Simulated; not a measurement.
**LiVPO₄F: field-gradient calculation**

- system: LiVPO₄F (16 atoms in the cell)
- method: DFT, PBE, plane-wave PAW, default files, scalar-relativistic, frozen cores, no spin polarisation

The structure derives from a Materials Project entry. Figures and captions count atoms from 1; the log counts them from 0 in places.

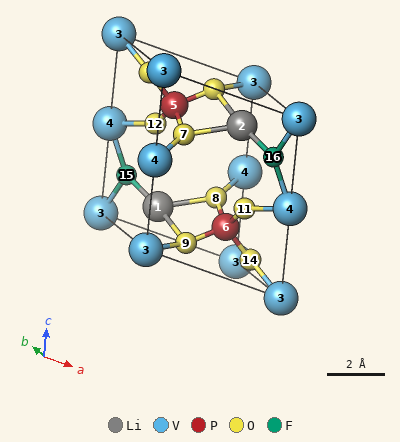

**Figure 1.** The structure as given in the input (ball-and-stick view of the cell of the calculation, seen slightly off an axis; atoms are numbered from 1 in the order of the input).

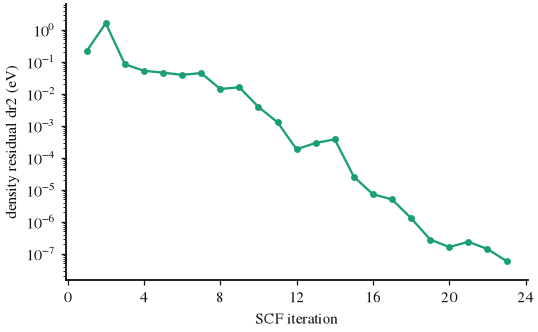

**Figure 2.** Convergence of the self-consistent field: density residual dr2 against the SCF iteration. The residual comes down, with one marked jump up, by a factor of about 7, at step 2.

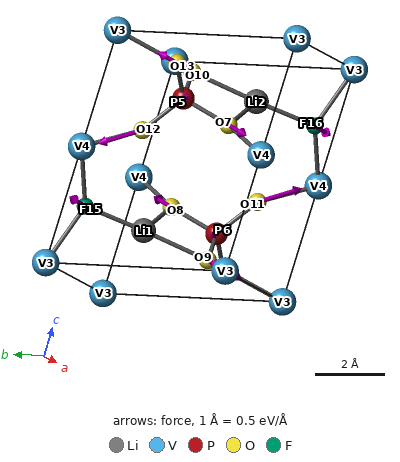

**Figure 3.** Forces on the atoms as pink arrows (ball-and-stick view of the cell of the calculation, seen at an oblique angle; atoms are numbered from 1 in the order of the input); the smallest are left out. The largest act on O11, O12 (0.71 eV/Å); O9, O10 (0.52 eV/Å); O7, O8 (0.42 eV/Å); F15, F16 (0.39 eV/Å), among others. The geometry is not a stationary point of this energy.

The input and output of the run follow.

**Input**
```yaml
crystal:
  lattice:
    - [5.2377348275, 0.0, 0.0]
    - [-0.7322714658, 5.3414430468, 0.0]
    - [-2.3864864848, -2.5055003308, 6.5718911137]
  atoms:
    - { symbol: Li, position: [0.26994, 0.6157665, 0.187594] }
    - { symbol: Li, position: [0.73006, 0.3842335, 0.812406] }
    - { symbol: V, position: [0.0, 0.0, 0.0] }
    - { symbol: V, position: [0.0, 0.0, 0.5] }
    - { symbol: P, position: [0.322465, 0.6407815, 0.762837] }
    - { symbol: P, position: [0.677535, 0.3592185, 0.237163] }
    - { symbol: O, position: [0.306804, 0.341446, 0.656429] }
    - { symbol: O, position: [0.693196, 0.658554, 0.343571] }
    - { symbol: O, position: [0.367811, 0.248846, 0.086557] }
    - { symbol: O, position: [0.632189, 0.751154, 0.913443] }
    - { symbol: O, position: [0.749062, 0.214043, 0.3889705] }
    - { symbol: O, position: [0.250938, 0.785957, 0.6110295] }
    - { symbol: O, position: [0.130308, 0.665756, 0.8885495] }
    - { symbol: O, position: [0.869692, 0.334244, 0.1114505] }
    - { symbol: F, position: [0.130261, 0.9264825, 0.262582] }
    - { symbol: F, position: [0.869739, 0.0735175, 0.737418] }
kpoints:
  mp_grid: { grid: [5, 5, 4] }
scf:
  occupations: { method: fermi_dirac, width: 0.02 }
hamiltonian:
  xc: pbe
  pseudopotentials: { kind: paw, frozen_core: stored }
output:
  forces: true
  stress: true
  populations: true
  efg: { quadrupole_moments_barn: { Li: -0.0401, V: -0.052, O: -0.02558 } }
```

Launch command:
```bash
dft run input.yaml --threads 1 --pin off --max-ram 3072MiB --backend cpu --events-out ev --progress --plain --runs-dir out
```

**The program's output**
```
Engine: dft, x86_64-unknown-linux-gnu
Pseudopotentials: kind: paw
Pseudopotential: Li, paw, valence charge 3, recommended cutoff 420 eV (normal), Li.paw
Pseudopotential: V, paw, valence charge 13, recommended cutoff 420 eV (normal), V.paw
Pseudopotential: P, paw, valence charge 5, recommended cutoff 420 eV (normal), P.paw
Pseudopotential: O, paw, valence charge 6, recommended cutoff 420 eV (normal), O.paw
Pseudopotential: F, paw, valence charge 7, recommended cutoff 420 eV (normal), F.paw
Functional definition: PBE
  parameter kappa = 0.804
  parameter beta = 0.06672455060314922
  exchange = pbe_x(kappa = kappa, mu = beta*pi^2/3)
  correlation = pbe_c(beta = beta)
Crystal: 16 atoms, lattice volume = 183.862 Å³
Basis set: ecut = 420 eV, 3601 PW (Γ), exchange–correlation on 72×80×100 points (8 copies of the dense FFT grid, shifted against one another)
Bands: 68, of which v1, the nominal top of the filled ones, is band 52 counted from 1 (51 counted from 0)
Symmetry: 2 space group operations
Space group: P-1 (ITA 2), of the structure as read, at distance tolerance 5.7e-5 Å
k-points: 51 of 100
Non-local potential: Li, projectors of the file, l = 0: 3, l = 1: 2, l = 2: 1
Non-local potential: V, projectors of the file, l = 0: 3, l = 1: 2, l = 2: 3, l = 3: 1
Non-local potential: P, projectors of the file, l = 0: 2, l = 1: 2, l = 2: 2
Non-local potential: O, projectors of the file, l = 0: 2, l = 1: 2, l = 2: 1
Non-local potential: F, projectors of the file, l = 0: 2, l = 1: 2, l = 2: 1
PAW form: soft (Blöchl's): semilocal exchange-correlation on the pseudo side does not see the compensation charge
PAW one-centre angular grid: Li, 110 points (default); XC on 64 Gauss nodes
PAW one-centre angular grid: V, 590 points (default); XC on 64 Gauss nodes
PAW one-centre angular grid: P, 110 points (default); XC on 64 Gauss nodes
PAW one-centre angular grid: O, 110 points (default); XC on 64 Gauss nodes
PAW one-centre angular grid: F, 110 points (default); XC on 64 Gauss nodes
Initial density: superposition of atomic densities (neutral atoms: chi_scale 0, normalization atom), corrected by the library's trained network
Initial wavefunctions: pseudopotential atomic-orbital guess
Functional: x = pbe(κ = 0.804, μ = 0.2195149727645171), c = pbe(β = 0.06672455060314922)
SCF iter   1: F=—  HF=-13913.058814 eV  |F-HF|=—  |Δ(HF+E_count)|=         —  Δρ=1.62e-2  dr2=2.16e-1  ethr=1.77e-3  ⟨swp⟩=7.0  Hψ=16043  notcnv=0  defer=80
preconditioner: auto → LDOS  [metal: Δε(μ)=0.003 eV  Ē_g=13.478 eV  σ=0.020 eV  W_gap=0.04  n_scr=38 (ndim 8)  ℏωp=25.1 eV  f_vac=0.110  D(μ)=37.15/eV (n_scr^D=680)  β→1.0]
SCF iter   2: F=—  HF=-13913.322049 eV  |F-HF|=—  |Δ(HF+E_count)|=   2.63e-1  Δρ=4.79e-2  dr2=1.61e0  ethr=2.08e-4  ⟨swp⟩=2.6  Hψ=7161  notcnv=0  defer=396  recentre
SCF iter   3: F=—  HF=-13913.042959 eV  |F-HF|=—  |Δ(HF+E_count)|=   2.79e-1  Δρ=8.97e-3  dr2=8.40e-2  ethr=2.08e-4  ⟨swp⟩=2.9  Hψ=6664  notcnv=0  defer=396
SCF iter   4: F=—  HF=-13913.038449 eV  |F-HF|=—  |Δ(HF+E_count)|=   4.51e-3  Δρ=4.84e-3  dr2=5.24e-2  ethr=8.08e-5  ⟨swp⟩=1.8  Hψ=3361  notcnv=0  defer=396
SCF iter   5: F=—  HF=-13913.038058 eV  |F-HF|=—  |Δ(HF+E_count)|=   3.91e-4  Δρ=5.15e-3  dr2=4.59e-2  ethr=5.04e-5  ⟨swp⟩=2.0  Hψ=3392  notcnv=0  defer=396
SCF iter   6: F=—  HF=-13913.035265 eV  |F-HF|=—  |Δ(HF+E_count)|=   2.79e-3  Δρ=5.74e-3  dr2=3.91e-2  ethr=4.42e-5  ⟨swp⟩=2.0  Hψ=3801  notcnv=0  defer=396
SCF iter   7: F=—  HF=-13913.033317 eV  |F-HF|=—  |Δ(HF+E_count)|=   1.95e-3  Δρ=4.49e-3  dr2=4.45e-2  ethr=3.76e-5  ⟨swp⟩=1.7  Hψ=3369  notcnv=0  defer=396
SCF iter   8: F=—  HF=-13913.032028 eV  |F-HF|=—  |Δ(HF+E_count)|=   1.29e-3  Δρ=2.91e-3  dr2=1.42e-2  ethr=3.76e-5  ⟨swp⟩=1.5  Hψ=3136  notcnv=0  defer=396
SCF iter   9: F=—  HF=-13913.030650 eV  |F-HF|=—  |Δ(HF+E_count)|=   1.38e-3  Δρ=2.53e-3  dr2=1.60e-2  ethr=1.37e-5  ⟨swp⟩=2.0  Hψ=3545  notcnv=0  defer=396
SCF iter  10: F=—  HF=-13913.030206 eV  |F-HF|=—  |Δ(HF+E_count)|=   4.44e-4  Δρ=1.36e-3  dr2=3.90e-3  ethr=1.37e-5  ⟨swp⟩=1.6  Hψ=3537  notcnv=0  defer=396
SCF iter  11: F=—  HF=-13913.030201 eV  |F-HF|=—  |Δ(HF+E_count)|=   5.04e-6  Δρ=8.60e-4  dr2=1.29e-3  ethr=3.75e-6  ⟨swp⟩=1.7  Hψ=3684  notcnv=0  defer=396
SCF iter  12: F=—  HF=-13913.030168 eV  |F-HF|=—  |Δ(HF+E_count)|=   3.35e-5  Δρ=3.59e-4  dr2=1.85e-4  ethr=1.24e-6  ⟨swp⟩=2.0  Hψ=3448  notcnv=0  defer=396
SCF iter  13: F=—  HF=-13913.030196 eV  |F-HF|=—  |Δ(HF+E_count)|=   2.80e-5  Δρ=3.74e-4  dr2=2.92e-4  ethr=1.78e-7  ⟨swp⟩=1.9  Hψ=3554  notcnv=0  defer=396
SCF iter  14: F=—  HF=-13913.030212 eV  |F-HF|=—  |Δ(HF+E_count)|=   1.69e-5  Δρ=3.70e-4  dr2=3.77e-4  ethr=1.78e-7  ⟨swp⟩=1.5  Hψ=3125  notcnv=0  defer=396
SCF iter  15: F=—  HF=-13913.030208 eV  |F-HF|=—  |Δ(HF+E_count)|=   4.53e-6  Δρ=1.31e-4  dr2=2.57e-5  ethr=1.78e-7  ⟨swp⟩=1.5  Hψ=3150  notcnv=0  defer=396
SCF iter  16: F=—  HF=-13913.030268 eV  |F-HF|=—  |Δ(HF+E_count)|=   6.06e-5  Δρ=7.06e-5  dr2=7.27e-6  ethr=2.47e-8  ⟨swp⟩=1.9  Hψ=3417  notcnv=0  defer=396
SCF iter  17: F=—  HF=-13913.030269 eV  |F-HF|=—  |Δ(HF+E_count)|=   9.35e-7  Δρ=6.71e-5  dr2=5.01e-6  ethr=6.99e-9  ⟨swp⟩=1.9  Hψ=3712  notcnv=0  defer=396
SCF iter  18: F=—  HF=-13913.030270 eV  |F-HF|=—  |Δ(HF+E_count)|=   6.06e-7  Δρ=3.11e-5  dr2=1.30e-6  ethr=4.82e-9  ⟨swp⟩=1.5  Hψ=3179  notcnv=0  defer=396
SCF iter  19: F=—  HF=-13913.030270 eV  |F-HF|=—  |Δ(HF+E_count)|=   4.81e-8  Δρ=1.42e-5  dr2=2.80e-7  ethr=1.25e-9  ⟨swp⟩=1.9  Hψ=3549  notcnv=0  defer=396
SCF iter  20: F=—  HF=-13913.030270 eV  |F-HF|=—  |Δ(HF+E_count)|=   6.11e-9  Δρ=9.61e-6  dr2=1.62e-7  ethr=2.70e-10  ⟨swp⟩=1.9  Hψ=3709  notcnv=0  defer=396
SCF iter  21: F=—  HF=-13913.030270 eV  |F-HF|=—  |Δ(HF+E_count)|=   5.31e-9  Δρ=9.21e-6  dr2=2.38e-7  ethr=9.62e-11  ⟨swp⟩=12.9  Hψ=15445  notcnv=0
SCF iter  22: F=—  HF=-13913.030270 eV  |F-HF|=—  |Δ(HF+E_count)|=   2.51e-9  Δρ=7.40e-6  dr2=1.41e-7  ethr=1.56e-10  ⟨swp⟩=1.1  Hψ=3073  notcnv=0
SCF iter  23: F=-13913.030270 eV  HF=-13913.030270 eV  |F-HF|=4.96e-8  |Δ(HF+E_count)|=   2.15e-9  Δρ=5.10e-6  dr2=5.95e-8  ethr=9.62e-11  ⟨swp⟩=4.0  Hψ=8049  notcnv=0
SCF 1 converged in 23 iterations: F = -13913.030270 eV  dr2 = 5.95e-8
  greatest PAW one-centre occupation: 1.000 electrons in one spin orbital (limit 2), on the Li atom at site 1 (counted from 0), in its partial waves of l = 0
SCF converged after 23 iterations
Free energy (F): -13913.030270 eV
Harris-Foulkes:  -13913.030270 eV  (|F-HF|=4.96e-8)
Internal energy: -13912.979043 eV  (E = F + TS)
E sigma→0 (E₀):  -13913.004656 eV
Entropy (-TS):   -0.051227 eV (-3.202 meV/atom)
Fermi energy:    7.239346 eV
--- Per-component energies (eV) ---
  E_band       = -984.909877
  E_kinetic    = 2692.165449
  E_local      = -8250.293095  (includes V_loc(G=0)·N_el)
  E_nonlocal   = 434.301773
  E_hartree    = 3215.461318
  E_xc         = -1156.643720
  E_vxc        = -1439.230365  (∫ρ·V_xc dr)
  E_paw        = -5072.498100  (= ΣΔE_a)
  E_vpaw       = -852.801341  (= ΣTr[D̂ρ^β])
  E_aug_tail   = 0.024586  (compensation charges beyond the density's cutoff)
  E_ewald      = -5775.497253
  E_smearing   = -0.051227  (= −TS)
  E_closure    = 0.000000  (closes the sum)
  Σ components = -13913.030270   (vs F -13913.030270, Δ=0.00e0)
--- Forces (eV/Å), atoms counted from 1 ---
  atom   1  Li    -0.00101323    -0.00059268    -0.02413755
  atom   2  Li     0.00101323     0.00059268     0.02413755
  atom   3  V      0.00000000     0.00000000     0.00000000
  atom   4  V      0.00000000     0.00000000     0.00000000
  atom   5  P     -0.01618533    -0.09528651     0.04967585
  atom   6  P      0.01618533     0.09528651    -0.04967585
  atom   7  O     -0.15492984    -0.34797885    -0.17824882
  atom   8  O      0.15492984     0.34797885     0.17824882
  atom   9  O     -0.38652732    -0.31312325    -0.15831080
  atom  10  O      0.38652732     0.31312325     0.15831080
  atom  11  O      0.33476392    -0.56036797     0.27468795
  atom  12  O     -0.33476392     0.56036797    -0.27468795
  atom  13  O     -0.22330565     0.24306020     0.12214765
  atom  14  O      0.22330565    -0.24306020    -0.12214765
  atom  15  F     -0.35733070     0.13484651     0.07790390
  atom  16  F      0.35733070    -0.13484651    -0.07790390
  max |Σ_I F_I| component: 0.00e0 eV/Å
--- Stress (GPa, compression-positive) ---
       -2.831405       0.095425       0.053213
        0.095404      -3.050728       0.178342
        0.053221       0.178340      -3.141435
  P = ⅓ Tr σ = -3.0079 GPa (-30.079 kbar)
--- PAW observables at the nuclei: V_zz in 10²¹ V/m², potentials from the cell's mean, atoms counted from 1 ---
  atom   1  Li V_zz =    +0.117605   η = 0.4789   by run symmetry: allowed   C_q = -0.1140 MHz
            electrostatic potential = -168.245198 V   contact ρ = none
  atom   2  Li V_zz =    +0.117605   η = 0.4789   by run symmetry: allowed   C_q = -0.1140 MHz
            electrostatic potential = -168.245198 V   contact ρ = none
  atom   3  V  V_zz =    +2.355014   η = 0.5339   by run symmetry: allowed   C_q = -2.9611 MHz
            electrostatic potential = -2686.221314 V   contact ρ = none
  atom   4  V  V_zz =    +3.081691   η = 0.5575   by run symmetry: allowed   C_q = -3.8748 MHz
            electrostatic potential = -2686.105936 V   contact ρ = none
  atom   5  P  V_zz =    -1.132688   η = 0.2927   by run symmetry: allowed
            electrostatic potential = -1488.689879 V   contact ρ = none
  atom   6  P  V_zz =    -1.132688   η = 0.2927   by run symmetry: allowed
            electrostatic potential = -1488.689879 V   contact ρ = none
  atom   7  O  V_zz =    +9.578168   η = 0.3167   by run symmetry: allowed   C_q = -5.9243 MHz
            electrostatic potential = -620.271299 V   contact ρ = none
  atom   8  O  V_zz =    +9.578168   η = 0.3167   by run symmetry: allowed   C_q = -5.9243 MHz
            electrostatic potential = -620.271299 V   contact ρ = none
  atom   9  O  V_zz =    +9.837057   η = 0.0644   by run symmetry: allowed   C_q = -6.0844 MHz
            electrostatic potential = -620.156230 V   contact ρ = none
  atom  10  O  V_zz =    +9.837057   η = 0.0644   by run symmetry: allowed   C_q = -6.0844 MHz
            electrostatic potential = -620.156230 V   contact ρ = none
  atom  11  O  V_zz =    +9.866640   η = 0.0708   by run symmetry: allowed   C_q = -6.1027 MHz
            electrostatic potential = -620.320068 V   contact ρ = none
  atom  12  O  V_zz =    +9.866640   η = 0.0708   by run symmetry: allowed   C_q = -6.1027 MHz
            electrostatic potential = -620.320068 V   contact ρ = none
  atom  13  O  V_zz =    +9.340363   η = 0.2420   by run symmetry: allowed   C_q = -5.7772 MHz
            electrostatic potential = -619.962520 V   contact ρ = none
  atom  14  O  V_zz =    +9.340363   η = 0.2420   by run symmetry: allowed   C_q = -5.7772 MHz
            electrostatic potential = -619.962520 V   contact ρ = none
  atom  15  F  V_zz =    +7.863714   η = 0.5947   by run symmetry: allowed
            electrostatic potential = -735.993094 V   contact ρ = none
  atom  16  F  V_zz =    +7.863714   η = 0.5947   by run symmetry: allowed
            electrostatic potential = -735.993094 V   contact ρ = none
--- Band table (eV; the first three rows and the last of 51) ---
  k-point 0: bands = ["-58.4415", "-58.3600", "-38.8311", "-38.8274", "-32.3854", "-32.3440", "-32.3163", "-32.1878", "-32.1695", "-32.0923", "-18.0428", "-17.7962", "-15.9247", "-15.6651", "-13.4936", "-13.4184", "-13.3916", "-13.2493", "-13.1698", "-13.1130", "-3.8511", "-3.1821", "-1.7103", "-1.3149", "-1.1878", "-0.9363", "-0.7458", "-0.5857", "-0.2894", "0.0213", "0.1346", "0.3615", "0.4531", "1.0055", "1.0505", "1.1189", "1.4067", "1.6447", "1.7373", "1.9331", "2.2523", "2.6087", "2.6814", "2.9130", "3.1502", "3.3062", "3.5503", "3.8640", "3.9312", "3.9321", "7.0308", "7.1378", "7.2209", "7.2818", "7.2983", "7.4655", "8.4882", "9.3389", "9.4982", "9.7293", "10.3101", "13.1066", "13.3057", "13.4892", "14.0342", "14.0600", "14.3209", "14.3548"]
  k-point 1: bands = ["-58.4415", "-58.3600", "-38.8311", "-38.8274", "-32.3852", "-32.3437", "-32.3163", "-32.1853", "-32.1705", "-32.0944", "-18.0072", "-17.8324", "-15.8926", "-15.7078", "-13.4554", "-13.4075", "-13.3943", "-13.2653", "-13.1696", "-13.1317", "-3.7863", "-3.3293", "-1.5369", "-1.2548", "-1.1036", "-1.0105", "-0.7500", "-0.5597", "-0.4665", "-0.0990", "0.1465", "0.2785", "0.5304", "0.8753", "1.1685", "1.2996", "1.5101", "1.6368", "1.7718", "1.9899", "2.2595", "2.4858", "2.5256", "2.7433", "3.2307", "3.3166", "3.6112", "3.8197", "3.8942", "3.9679", "7.0948", "7.1655", "7.2469", "7.2865", "7.3165", "7.4178", "8.6035", "9.3310", "9.4004", "9.6295", "10.6586", "12.5922", "13.2689", "13.7641", "13.9442", "14.2096", "14.3270", "14.3830"]
  k-point 2: bands = ["-58.4415", "-58.3600", "-38.8311", "-38.8274", "-32.3850", "-32.3434", "-32.3163", "-32.1821", "-32.1720", "-32.0966", "-17.9282", "-17.9120", "-15.8249", "-15.7859", "-13.4291", "-13.3977", "-13.3512", "-13.3140", "-13.1715", "-13.1485", "-3.6404", "-3.5446", "-1.2577", "-1.2457", "-1.1611", "-0.9073", "-0.7804", "-0.7400", "-0.3767", "-0.3362", "0.1520", "0.2216", "0.6581", "0.7190", "1.3356", "1.3449", "1.6061", "1.6928", "1.9075", "2.0158", "2.2486", "2.3514", "2.4181", "2.4646", "3.2819", "3.3539", "3.6726", "3.7803", "3.8510", "3.9978", "7.1890", "7.1890", "7.2510", "7.2755", "7.3517", "7.3553", "8.8893", "9.0195", "9.4416", "9.5305", "11.4457", "11.6573", "13.3273", "13.9129", "13.9656", "14.3118", "14.4396", "14.4478"]
  k-point 50: bands = ["-58.4415", "-58.3600", "-38.8310", "-38.8275", "-32.3853", "-32.3437", "-32.3163", "-32.1854", "-32.1706", "-32.0944", "-18.0019", "-17.8328", "-15.8326", "-15.6889", "-13.6079", "-13.4289", "-13.3800", "-13.2666", "-13.1738", "-13.1427", "-3.3395", "-3.2385", "-1.5515", "-1.1182", "-1.0673", "-1.0140", "-0.7978", "-0.6324", "-0.4459", "0.0277", "0.1807", "0.3752", "0.4891", "0.7291", "1.1141", "1.4389", "1.6247", "1.6990", "1.8057", "2.0179", "2.0639", "2.3323", "2.3511", "2.5186", "2.9643", "3.2079", "3.3803", "3.5498", "3.6698", "3.9409", "7.1946", "7.2326", "7.2552", "7.3298", "7.4413", "7.4701", "8.6397", "8.9927", "9.3502", "9.5628", "11.7464", "13.1422", "13.2852", "13.6923", "14.0489", "14.2000", "14.3712", "14.5804"]
--- Löwdin populations: 16 sites ---
  site symbol       q [e]
     0     Li      2.2351
     1     Li      2.2351
     2      V     11.6652
     3      V     11.6190
     4      P      2.8607
     5      P      2.8607
     6      O      6.8126
     7      O      6.8126
     8      O      6.8176
     9      O      6.8176
    10      O      6.7800
    11      O      6.7800
    12      O      6.8404
    13      O      6.8404
    14      F      7.5157
    15      F      7.5157
  spilling = 0.009536 (of n_electrons = 104.000000)
```

**File populations.tsv**
```
# site	symbol	l	j	q
# orbitals = lowdin
# n_electrons = 104.000000
# spilling = 0.009536
0	Li	0_1S	-	1.982487
0	Li	0_2S	-	0.252586
1	Li	0_1S	-	1.982487
1	Li	0_2S	-	0.252586
2	V	0_3S	-	1.990071
2	V	0_4S	-	0.349746
2	V	1_3P	-	5.992312
2	V	2_3D	-	3.333024
3	V	0_3S	-	1.992287
3	V	0_4S	-	0.352244
3	V	1_3P	-	5.992694
3	V	2_3D	-	3.281742
4	P	0_3S	-	0.795151
4	P	1_3P	-	2.065570
5	P	0_3S	-	0.795151
5	P	1_3P	-	2.065570
6	O	0_2S	-	1.714082
6	O	1_2P	-	5.098479
7	O	0_2S	-	1.714082
7	O	1_2P	-	5.098479
8	O	0_2S	-	1.707015
8	O	1_2P	-	5.110583
9	O	0_2S	-	1.707015
9	O	1_2P	-	5.110583
10	O	0_2S	-	1.707937
10	O	1_2P	-	5.072017
11	O	0_2S	-	1.707937
11	O	1_2P	-	5.072017
12	O	0_2S	-	1.720405
12	O	1_2P	-	5.120029
13	O	0_2S	-	1.720405
13	O	1_2P	-	5.120029
14	F	0_2S	-	1.892354
14	F	1_2P	-	5.623357
15	F	0_2S	-	1.892354
15	F	1_2P	-	5.623357
```

**Summary**

| quantity | value |
| --- | --- |
| outcome | converged |
| space group (tolerance 0.01 Å) | P-1 (2) |
| electrons treated | 104 |
| free energy | −13913.0303 eV |
| Fermi energy | 7.239 eV |
| pressure | −3.01 GPa |
| field gradient V_zz (10²¹ V/m²) | Li 0.12, Li 0.12, V 2.36, V 3.08, P −1.13, P −1.13, O 9.58, O 9.58 (the first 8 of 16 sites) |
| largest force (length of the vector), held atoms and coordinates included | 0.708 eV/Å |
| hardware | 1 thread of Intel Xeon (Granite Rapids), 64 GiB of memory available, shared host |
| wall time | 37 s |
| peak memory | 0.79 GiB |

**Remarks**

The run has no spin polarisation, so a magnetic state may lie lower.
